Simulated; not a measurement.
# CoC2S2N2: parallel and opposed starts

A self-consistent run ends on one state, which hangs on the start. Several orders of CoC2S2N2 are therefore started and their energies compared.

Main program and level: unnamed code; PBEsol with U = 3.5 eV on Co d; plane-wave spin-polarised DFT, collinear, default PAW files, self-consistent single point.

## Step 1: The starting structure

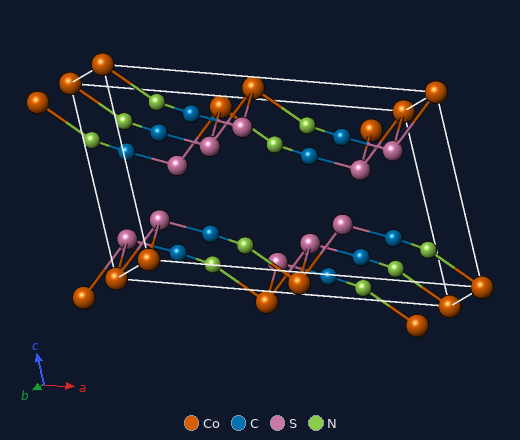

The cell as given, from a free direction (cobalt orange, carbon blue, sulfur pink, nitrogen green). 1×2×1 cells are drawn. This picture shows the conventional cell, with its axes. Some periodic images of atoms are drawn too.

Coordinates:

```cif
data_structure
_symmetry_space_group_name_H-M 'C2/m'
_symmetry_Int_Tables_number 12
_cell_length_a 10.5959
_cell_length_b 3.7250
_cell_length_c 6.1660
_cell_angle_alpha 90.000
_cell_angle_beta 105.862
_cell_angle_gamma 90.000
_cell_volume 234.10
loop_
_atom_site_label
_atom_site_type_symbol
_atom_site_symmetry_multiplicity
_atom_site_Wyckoff_symbol
_atom_site_fract_x
_atom_site_fract_y
_atom_site_fract_z
_atom_site_occupancy
Co1 Co 2 a 0.00000 0.00000 0.00000 1
C1 C 4 i 0.76443 0.00000 0.21862 1
S1 S 4 i 0.61852 0.00000 0.26806 1
N1 N 4 i 0.86195 0.00000 0.17294 1
```

## Step 2: Start 1: ferro +

The density is converged from the given moments; the state reached depends on that start.

All moments start parallel, the simplest order.

input.yaml

```yaml
crystal:
  lattice:
    - [5.29795, -1.86252, 0.0]
    - [5.29795, 1.86252, 0.0]
    - [-1.6852909824, 0.0, 5.9311870941]
  atoms:
    - { symbol: Co, position: [0.0, 0.0, 0.0], spin: 3.0 }
    - { symbol: C, position: [0.76443, 0.76443, 0.21862] }
    - { symbol: C, position: [0.23557, 0.23557, 0.78138] }
    - { symbol: S, position: [0.61852, 0.61852, 0.26806] }
    - { symbol: S, position: [0.38148, 0.38148, 0.73194] }
    - { symbol: "N", position: [0.86195, 0.86195, 0.17294] }
    - { symbol: "N", position: [0.13805, 0.13805, 0.82706] }
magnetization:
  spin_polarized: true
kpoints:
  mp_grid: { grid: [10, 10, 6] }
hamiltonian:
  xc: pbesol
  hubbard:
    sites: [{ species: Co, l: d, u_eff: 3.5 }]
    projectors: ortho-atomic
scf:
  occupations: { method: fermi_dirac, width: 0.05 }
checkpoint:
  write: ground.run
  compress: false
  write_wavefunctions: false
  write_every: 100000
```

Command:

```sh
$ dft run input.yaml --threads 8 --pin off --max-ram 15360MiB --backend cpu --events-out ev --progress --plain --runs-dir out
```

Numbers of over 12 decimals in the logs are rounded to 6 here.

What it wrote:

```text
Engine: dft, aarch64-unknown-linux-gnu
Pseudopotentials: kind: paw
Pseudopotential: Co, paw, valence charge 17, recommended cutoff 420 eV (normal), Co.paw
Pseudopotential: C, paw, valence charge 4, recommended cutoff 420 eV (normal), C.paw
Pseudopotential: S, paw, valence charge 6, recommended cutoff 420 eV (normal), S.paw
Pseudopotential: N, paw, valence charge 5, recommended cutoff 420 eV (normal), N.paw
Functional definition: PBEsol
  exchange = pbesol_x
  correlation = pbesol_c
Crystal: 7 atoms, lattice volume = 117.052 Å³
Basis set: ecut = 420 eV, 2277 PW (Γ)
Bands: 32, of which v1, the nominal top of the filled ones, is band 24 counted from 1 (23 counted from 0)
Symmetry: 4 space group operations
Space group: C2/m (ITA 12), of the structure as read, at distance tolerance 4.9e-5 Å
Magnetic group: BNS 12.58 (UNI 65), of the structure as read, at distance tolerance 4.9e-5 Å
k-points: 172 of 600
Non-local potential: Co, projectors of the file, l = 0: 3, l = 1: 2, l = 2: 3, l = 3: 1
Non-local potential: C, projectors of the file, l = 0: 2, l = 1: 2, l = 2: 1
Non-local potential: S, projectors of the file, l = 0: 2, l = 1: 2, l = 2: 2
Non-local potential: N, projectors of the file, l = 0: 2, l = 1: 2, l = 2: 1
PAW form: soft (Blöchl's): semilocal exchange-correlation on the pseudo side does not see the compensation charge
PAW frozen core: Co, regenerated for the run's functional, and the local potential with it (the file was generated under x = pbe(κ = 0.804, μ = 0.219515), c = pbe(β = 0.066725))
PAW frozen core: C, regenerated for the run's functional, and the local potential with it (the file was generated under x = pbe(κ = 0.804, μ = 0.219515), c = pbe(β = 0.066725))
PAW frozen core: S, regenerated for the run's functional, and the local potential with it (the file was generated under x = pbe(κ = 0.804, μ = 0.219515), c = pbe(β = 0.066725))
PAW frozen core: N, regenerated for the run's functional, and the local potential with it (the file was generated under x = pbe(κ = 0.804, μ = 0.219515), c = pbe(β = 0.066725))
PAW one-centre angular grid: Co, 590 points (default); XC on 64 Gauss nodes
PAW one-centre angular grid: C, 110 points (default); XC on 64 Gauss nodes
PAW one-centre angular grid: S, 110 points (default); XC on 64 Gauss nodes
PAW one-centre angular grid: N, 110 points (default); XC on 64 Gauss nodes
Initial density: superposition of atomic densities (chi_scale 0.1, normalization cell, long waves kept (reshape's long-wave potential 0.20 eV rms))
Starting moments: Σ|m| = 3 μB on 1 of 7 sites
Initial wavefunctions: pseudopotential atomic-orbital guess
Functional: x = pbesol(κ = 0.804, μ = 0.123457), c = pbesol(β = 0.046)
SCF iter   1: F=—  HF=-8119.799410 eV  |F-HF|=—  |Δ(HF+E_count)|=         —  Δρ=2.60e-1 (↑5.60e-2 ↓2.60e-1)  dr2=1.08e2  dr2_m=1.32e1  M=0.494 μB ∫|m|=0.554 μB  β_m=0.30  ethr=3.10e-3  ⟨swp⟩=6.9  Hψ=53513  notcnv=0  defer=1
preconditioner: auto → Kerker (q_TF=auto, 2.343 Å⁻¹)  [metal: Δε(μ)=0.002 eV  Ē_g=11.999 eV  σ=0.050 eV  W_gap=0.01  n_scr=24 (ndim 8)  ℏωp=21.4 eV  f_vac=0.046  D(μ)=2.94/eV (n_scr^D=18)]
spin=Collinear: Kerker preconditioning applied to the charge; magnetization (m = ρ↑ − ρ↓) channel mixes plain (no charge-response kernel on spin).
SCF iter   2: F=—  HF=-8111.565687 eV  |F-HF|=—  |Δ(HF+E_count)|=    8.23e0  Δρ=1.05e-1 (↑5.29e-2 ↓1.05e-1)  dr2=1.37e1  dr2_m=1.17e0  M=3.000 μB ∫|m|=3.094 μB  β_m=1.00  ethr=3.10e-3  ⟨swp⟩=3.7  Hψ=29676  notcnv=0  defer=485
SCF iter   3: F=—  HF=-8109.202189 eV  |F-HF|=—  |Δ(HF+E_count)|=    2.36e0  Δρ=3.36e-2 (↑3.36e-2 ↓3.05e-2)  dr2=2.79e0  dr2_m=1.61e-1  M=2.886 μB ∫|m|=2.967 μB  β_m=0.30  ethr=3.10e-3  ⟨swp⟩=2.8  Hψ=24925  notcnv=0  defer=581
SCF iter   4: F=—  HF=-8109.162865 eV  |F-HF|=—  |Δ(HF+E_count)|=   3.93e-2  Δρ=6.06e-2 (↑9.58e-3 ↓6.06e-2)  dr2=5.28e0  dr2_m=8.90e-1  M=2.145 μB ∫|m|=2.268 μB  β_m=0.30  ethr=3.10e-3  ⟨swp⟩=2.1  Hψ=24204  notcnv=0  defer=603
SCF iter   5: F=—  HF=-8109.063432 eV  |F-HF|=—  |Δ(HF+E_count)|=   9.94e-2  Δρ=3.21e-2 (↑8.39e-3 ↓3.21e-2)  dr2=1.07e0  dr2_m=2.57e-1  M=2.998 μB ∫|m|=3.088 μB  β_m=1.00  ethr=3.10e-3  ⟨swp⟩=2.8  Hψ=18416  notcnv=0  defer=565
SCF iter   6: F=—  HF=-8109.315741 eV  |F-HF|=—  |Δ(HF+E_count)|=   2.52e-1  Δρ=1.53e-2 (↑1.19e-2 ↓1.53e-2)  dr2=7.27e-1  dr2_m=4.08e-3  M=3.000 μB ∫|m|=3.095 μB  β_m=1.00  ethr=2.28e-3  ⟨swp⟩=2.0  Hψ=15189  notcnv=0  defer=537
SCF iter   7: F=—  HF=-8109.441386 eV  |F-HF|=—  |Δ(HF+E_count)|=   1.26e-1  Δρ=4.46e-3 (↑2.83e-3 ↓4.46e-3)  dr2=2.35e-2  dr2_m=6.40e-3  M=3.000 μB ∫|m|=3.075 μB  β_m=0.30  ethr=1.55e-3  ⟨swp⟩=2.0  Hψ=15500  notcnv=0  defer=538
Mixer restart at iter 7: flushing history
spin-set hold released at iteration 7 (site moments contracting): the magnetisation degrees of freedom join the quasi-Newton model from the next iteration; the mixer history was flushed
SCF iter   8: F=—  HF=-8109.572739 eV  |F-HF|=—  |Δ(HF+E_count)|=   1.31e-1  Δρ=2.75e-3 (↑2.00e-3 ↓2.75e-3)  dr2=1.62e-2  dr2_m=2.00e-3  M=3.000 μB ∫|m|=3.074 μB  β_m=0.65  ethr=5.00e-5  ⟨swp⟩=2.0  Hψ=20732  notcnv=0  defer=529
SCF iter   9: F=—  HF=-8109.740524 eV  |F-HF|=—  |Δ(HF+E_count)|=   1.68e-1  Δρ=3.29e-3 (↑2.95e-3 ↓3.29e-3)  dr2=2.21e-2  dr2_m=9.60e-4  M=3.000 μB ∫|m|=3.066 μB  β_m=0.60  ethr=3.44e-5  ⟨swp⟩=2.0  Hψ=20866  notcnv=0  defer=529
[...]
SCF iter  21: F=—  HF=-8109.778605 eV  |F-HF|=—  |Δ(HF+E_count)|=   1.41e-5  Δρ=1.18e-4 (↑3.27e-5 ↓1.18e-4)  dr2=1.66e-5  dr2_m=3.41e-6  M=3.000 μB ∫|m|=3.051 μB  β_m=0.83  ethr=4.70e-8  ⟨swp⟩=2.1  Hψ=18637  notcnv=0  defer=580
SCF iter  22: F=—  HF=-8109.778631 eV  |F-HF|=—  |Δ(HF+E_count)|=   2.54e-5  Δρ=3.06e-5 (↑2.64e-5 ↓3.06e-5)  dr2=5.88e-6  dr2_m=5.52e-8  M=3.000 μB ∫|m|=3.050 μB  β_m=0.73  ethr=3.53e-8  ⟨swp⟩=2.1  Hψ=18542  notcnv=0  defer=580
SCF iter  23: F=—  HF=-8109.778626 eV  |F-HF|=—  |Δ(HF+E_count)|=   4.97e-6  Δρ=6.51e-5 (↑6.69e-6 ↓6.51e-5)  dr2=1.74e-6  dr2_m=1.14e-6  M=3.000 μB ∫|m|=3.050 μB  β_m=0.82  ethr=1.25e-8  ⟨swp⟩=2.2  Hψ=18589  notcnv=0  defer=580
SCF iter  24: F=—  HF=-8109.778632 eV  |F-HF|=—  |Δ(HF+E_count)|=   6.30e-6  Δρ=1.54e-5 (↑3.80e-6 ↓1.54e-5)  dr2=2.75e-7  dr2_m=6.14e-8  M=3.000 μB ∫|m|=3.050 μB  β_m=0.91  ethr=3.71e-9  ⟨swp⟩=2.2  Hψ=18444  notcnv=0  defer=580
SCF iter  25: F=-8109.778633 eV  HF=-8109.778633 eV  |F-HF|=4.13e-8  |Δ(HF+E_count)|=   4.42e-7  Δρ=5.26e-6 (↑1.45e-6 ↓5.26e-6)  dr2=3.35e-8  dr2_m=6.97e-9  M=3.000 μB ∫|m|=3.050 μB  ethr=2.13e-10  ⟨swp⟩=8.7  Hψ=43102  notcnv=0
SCF 1 converged in 25 iterations: F = -8109.778633 eV  dr2 = 3.35e-8
  greatest PAW one-centre occupation: 1.003 electrons in one spin orbital (limit 2), on the Co atom at site 0 (counted from 0), in its partial waves of l = 1
Symmetry: 2 space group operations
k-points: 304 of 600
Initial density: read from a saved state, or passed on in memory by an earlier SCF of this step, an earlier step, the calling program or the single point that the run made first
Starting moments: Σ|m| = 3 μB on 1 of 7 sites; this step starts from the density that it was given
Initial wavefunctions: those read from a saved state, or passed on in memory by an earlier step or the calling program
iter 1 solved again at ethr=7.16e-11 eV; its pass at ethr=2.13e-6 eV (dr2=3.37e-8 eV) is discarded
SCF iter   1: F=—  HF=-8109.778633 eV  |F-HF|=—  |Δ(HF+E_count)|=         —  Δρ=5.25e-6 (↑1.45e-6 ↓5.25e-6)  dr2=3.36e-8  dr2_m=6.95e-9  M=3.000 μB ∫|m|=3.050 μB  ethr=7.16e-11  ⟨swp⟩=1.0  Hψ=97446  notcnv=0
preconditioner: auto → Resta (q_TF=auto, 2.343 Å⁻¹)  ε∞=4.7  [insulator: Δε(μ)=1.514 eV  Ē_g=11.195 eV  σ=0.050 eV  W_gap=1.00  n_scr=24 (ndim 8)  ℏωp=21.4 eV  f_vac=0.097  D(μ)=0.00/eV (n_scr^D=0)  ε∞_Penn≈4.7]
spin=Collinear: Resta preconditioning applied to the charge; magnetization (m = ρ↑ − ρ↓) channel mixes plain (no charge-response kernel on spin).
SCF iter   2: F=—  HF=-8109.776274 eV  |F-HF|=—  |Δ(HF+E_count)|=   2.36e-3  Δρ=5.61e-4 (↑3.25e-4 ↓5.61e-4)  dr2=6.37e-4  dr2_m=2.71e-5  M=3.000 μB ∫|m|=3.050 μB  ethr=2.13e-6  ⟨swp⟩=1.0  Hψ=82108  notcnv=0
SCF iter   3: F=—  HF=-8109.778625 eV  |F-HF|=—  |Δ(HF+E_count)|=   2.35e-3  Δρ=8.73e-5 (↑4.73e-5 ↓8.73e-5)  dr2=1.61e-5  dr2_m=9.54e-7  M=3.000 μB ∫|m|=3.050 μB  ethr=2.13e-6  ⟨swp⟩=1.0  Hψ=43299  notcnv=0
SCF iter   4: F=-8109.778632 eV  HF=-8109.778632 eV  |F-HF|=1.01e-8  |Δ(HF+E_count)|=   7.84e-6  Δρ=3.78e-6 (↑1.81e-6 ↓3.78e-6)  dr2=2.63e-8  dr2_m=2.50e-9  M=3.000 μB ∫|m|=3.050 μB  ethr=2.13e-10  ⟨swp⟩=1.9  Hψ=43702  notcnv=0
SCF 2 converged in 4 iterations: F = -8109.778632 eV  dr2 = 2.63e-8
an SCF along what the orbitals of the run's state read of its open shells (or to have them read: on a GPU, or by another smearing), with 2 of the crystal's symmetry operations given up (304 k-points in place of 172), reached no lower state that the run goes on to. This is no proof of a minimum
SCF converged after 25 iterations
Magnetization: 3.0000 μB (25.0000 up, 22.0000 down)
Absolute magnetization: 3.0493 μB (∫|ρ↑−ρ↓|, with the PAW one-centre terms)
Spin contamination: 0.0096 ħ² per cell (⟨S²⟩ above its minimum at these occupations)
Per-site moments (μB) at R_I (Å): [(2.430441, 0.838241), (0.00109118, 0.471436), (0.00109118, 0.471436), (0.042142, 0.682912), (0.042142, 0.682912), (0.025840, 0.471436), (0.025840, 0.471436)]
Free energy (F): -8109.778633 eV
Harris-Foulkes:  -8109.778633 eV  (|F-HF|=4.13e-8)
Internal energy: -8109.778633 eV  (E = F + TS)
E sigma→0 (E₀):  -8109.778633 eV
Entropy (-TS):   -0.000000 eV (-0.000 meV/atom)
Fermi energy:    4.386441 eV
--- Per-component energies (eV) ---
  E_band       = -618.666067
  E_kinetic    = 1088.567084
  E_local      = -6409.447679  (includes V_loc(G=0)·N_el)
  E_nonlocal   = 674.323843
  E_hartree    = 2612.515146
  E_xc         = -552.648029
  E_vxc        = -633.823208  (∫ρ·V_xc dr)
  E_hubbard    = 0.794195  (on-site DFT+U / exact-exchange correction)
  E_vhub       = -11.308147  (the Hubbard potential's part of the band-sum identity)
  E_paw        = -3090.147094  (= ΣΔE_a)
  E_vpaw       = -552.002212  (= ΣTr[D̂ρ^β])
  E_aug_tail   = 0.000285  (compensation charges beyond the density's cutoff)
  E_ewald      = -2434.147100
  E_core_change = 0.410716  (= ΣΔE_core)
  E_smearing   = -0.000000  (= −TS)
  E_closure    = 0.000000  (closes the sum)
  Σ components = -8109.778633   (vs F -8109.778633, Δ=0.00e0)
Occupation matrices written to <dir>
```

The job ended after 54 s (8 threads of Arm Neoverse V2, shared host; peak memory 4.9 GiB).

The column dr2 measures how far the density is from self-consistency, as an energy; F and HF (Harris–Foulkes) agree once it is small.

Site moment by atom:

```
atom  site moment (μB)
 Co1              2.43
  C2              0.00
  C3              0.00
  S4              0.04
  S5              0.04
  N6              0.03
  N7              0.03
```

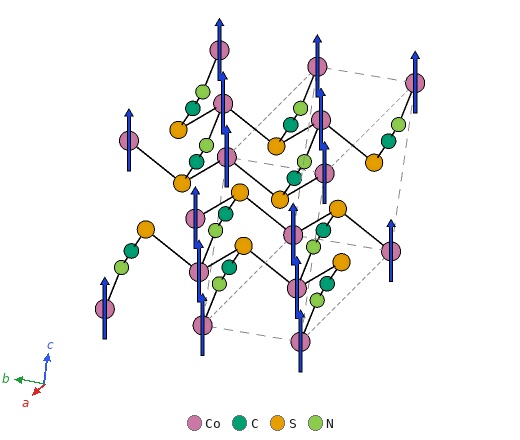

Site moment as arrows, the longest 2.43 μB. Up and down stand for the sign. Arrows give size and sign along the axis of quantisation, drawn up and down the page. 1×2×1 conventional cells are drawn. Some periodic images of atoms are drawn too.

The run ends ferromagnetic, with moments up to 2.43 μB.

## Step 3: Order 2, typed as antiferro q=(0,1/2,0) +−

Wavevectors q are in fractions of the reciprocal vectors of the first cell as typed.

Now an order with opposed moments, at the same cutoff and smearing.

The shells start from the occupation matrices of the lowest run so far, in the hope that the orders share one orbital state.

This order needs a doubled cell of 14 atoms.

input.yaml

```yaml
crystal:
  lattice:
    - [5.29795, -1.86252, 0.0]
    - [10.5959, 3.72504, 0.0]
    - [-1.6852909824, 0.0, 5.9311870941]
  atoms:
    - { symbol: Co, position: [0.0, 0.0, 0.0], spin: 3.0 }
    - { symbol: Co, position: [0.0, 0.5, 0.0], spin: -3.0 }
    - { symbol: C, position: [0.76443, 0.382215, 0.21862] }
    - { symbol: C, position: [0.76443, 0.882215, 0.21862] }
    - { symbol: C, position: [0.23557, 0.117785, 0.78138] }
    - { symbol: C, position: [0.23557, 0.617785, 0.78138] }
    - { symbol: S, position: [0.61852, 0.30926, 0.26806] }
    - { symbol: S, position: [0.61852, 0.80926, 0.26806] }
    - { symbol: S, position: [0.38148, 0.19074, 0.73194] }
    - { symbol: S, position: [0.38148, 0.69074, 0.73194] }
    - { symbol: "N", position: [0.86195, 0.430975, 0.17294] }
    - { symbol: "N", position: [0.86195, 0.930975, 0.17294] }
    - { symbol: "N", position: [0.13805, 0.069025, 0.82706] }
    - { symbol: "N", position: [0.13805, 0.569025, 0.82706] }
magnetization:
  spin_polarized: true
kpoints:
  mp_grid: { grid: [10, 5, 6] }
hamiltonian:
  xc: pbesol
  hubbard:
    occupation_matrices:
      a0_more:
        matrix:
          - [0.9954, 0.0005, 0.0, 0.0044, 0.0]
          - [0.0005, 0.9917, 0.0, -0.0039, 0.0]
          - [0.0, 0.0, 0.9918, 0.0, -0.0034]
          - [0.0044, -0.0039, 0.0, 0.9874, 0.0]
          - [0.0, 0.0, -0.0034, 0.0, 0.9911]
      a0_less:
        matrix:
          - [0.0459, -0.0307, 0.0, -0.0026, 0.0]
          - [-0.0307, 0.6146, 0.0, -0.3888, 0.0]
          - [0.0, 0.0, 0.6016, 0.0, 0.3828]
          - [-0.0026, -0.3888, 0.0, 0.5735, 0.0]
          - [0.0, 0.0, 0.3828, 0.0, 0.5763]
    sites:
      - { site: 0, l: d, u_eff: 3.5, starting_ns: [{ spin: up, occupation_matrix: a0_more }, { spin: down, occupation_matrix: a0_less }] }
      - { site: 1, l: d, u_eff: 3.5, starting_ns: [{ spin: up, occupation_matrix: a0_less }, { spin: down, occupation_matrix: a0_more }] }
    projectors: ortho-atomic
scf:
  occupations: { method: fermi_dirac, width: 0.05 }
  lower_state_search: "off"
checkpoint:
  write: ground.run
  compress: false
  write_wavefunctions: false
  write_every: 100000
```

What it wrote:

```text
[...]
Crystal: 14 atoms, lattice volume = 234.105 Å³
Basis set: ecut = 420 eV, 4569 PW (Γ)
Bands: 64, of which v1, the nominal top of the filled ones, is band 47 counted from 1 (46 counted from 0)
Symmetry: 2 space group operations
[...]
k-points: 152 of 300
[...]
Starting moments: Σ|m| = 6 μB on 2 of 14 sites
Starting magnetic order: antiferromagnet; a translation exchanges its spin sublattices: spin-degenerate at every k-point
[...]
SCF iter   1: F=—  HF=-16238.458433 eV  |F-HF|=—  |Δ(HF+E_count)|=         —  Δρ=1.83e-1 (↑1.83e-1 ↓1.83e-1)  dr2=2.06e2  dr2_m=2.45e1  M=0.000 μB ∫|m|=1.138 μB  β_m=0.30  ethr=3.10e-3  ⟨swp⟩=6.0  Hψ=41826  notcnv=0  defer=197
[...]
SCF iter  27: F=-16219.563430 eV  HF=-16219.563430 eV  |F-HF|=9.77e-9  |Δ(HF+E_count)|=   2.44e-6  Δρ=1.90e-6 (↑1.90e-6 ↓1.90e-6)  dr2=8.38e-9  dr2_m=3.32e-9  M=0.000 μB ∫|m|=5.720 μB  ethr=2.05e-11  ⟨swp⟩=4.7  Hψ=29694  notcnv=0
SCF 1 converged in 27 iterations: F = -16219.563430 eV  dr2 = 8.38e-9
[...]
SCF converged after 27 iterations
Magnetization: 0.0000 μB (47.0000 up, 47.0000 down)
Absolute magnetization: 5.7188 μB (∫|ρ↑−ρ↓|, with the PAW one-centre terms)
[...]
Per-site moments (μB) at R_I (Å): [(2.423170, 0.838241), (-2.423170, 0.838241), (-0.00256185, 0.471436), (0.00256185, 0.471436), (0.00256185, 0.471436), (-0.00256185, 0.471436), (-0.00202666, 0.682912), (0.00202666, 0.682912), (0.00202666, 0.682912), (-0.00202666, 0.682912), (-0.012814, 0.471436), (0.012814, 0.471436), (0.012814, 0.471436), (-0.012814, 0.471436)]
Free energy (F): -16219.563430 eV
[...]
Internal energy: -16219.563430 eV  (E = F + TS)
E sigma→0 (E₀):  -16219.563430 eV
Entropy (-TS):   -0.000000 eV (-0.000 meV/atom)
Fermi energy:    4.372311 eV
[...]
--- Specified on-site occupations, and those of the state reported ---
  electrons in the specified blocks: 14.7386 specified, 14.7417 found
  site 1 (l=d) ↑: largest change of an orbital's occupation 0.0178; electrons 2.4119 specified, 2.4155 found; spectral distance 0.0073
  site 0 (l=d) ↓: largest change of an orbital's occupation 0.0178; electrons 2.4119 specified, 2.4155 found; spectral distance 0.0073
[...]
Occupation matrices written to <dir>
```

It took 48 s on 8 threads; peak memory 3.6 GiB; 5.8 min of CPU time.

Site moment by atom:

```
atom  site moment (μB)
 Co1              2.42
 Co2             -2.42
  C3              0.00
  C4              0.00
  C5              0.00
  C6              0.00
  S7              0.00
  S8              0.00
  S9              0.00
 S10              0.00
 N11             -0.01
 N12              0.01
 N13              0.01
 N14             -0.01
```

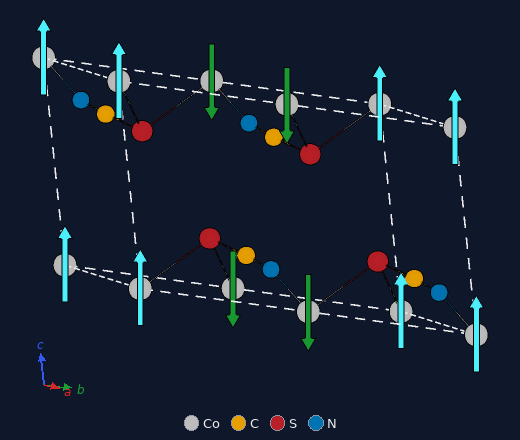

Site moment as arrows, the longest 2.42 μB. Up and down stand for the sign. Arrows give size and sign along the axis of quantisation, drawn up and down the page. The two directions have two colours. Bonds to atoms that aren't drawn are left out. Some periodic images of atoms are drawn too.

The run ends antiferromagnetic, with moments up to 2.42 μB, 0.440 meV an atom below the first run in free energy.

[end of part 1 of 3]

[Logs and program files are shortened in this print: banners, set-up blocks, solver, clock and traceback lines can be left out without a mark of their own.]

[Logs are printed without paths, hosts, clocks, repeated set-up lines and the standing remarks that a program may print on its own settings, such as how far it seeks lower states.]

[Hosts, paths, dates, database ids (printed as entryN), source tags and the programs' standing remarks are cut or masked in the printed files.]

[Where a cell is said to come from a database of computed structures, the database is the Materials Project.]
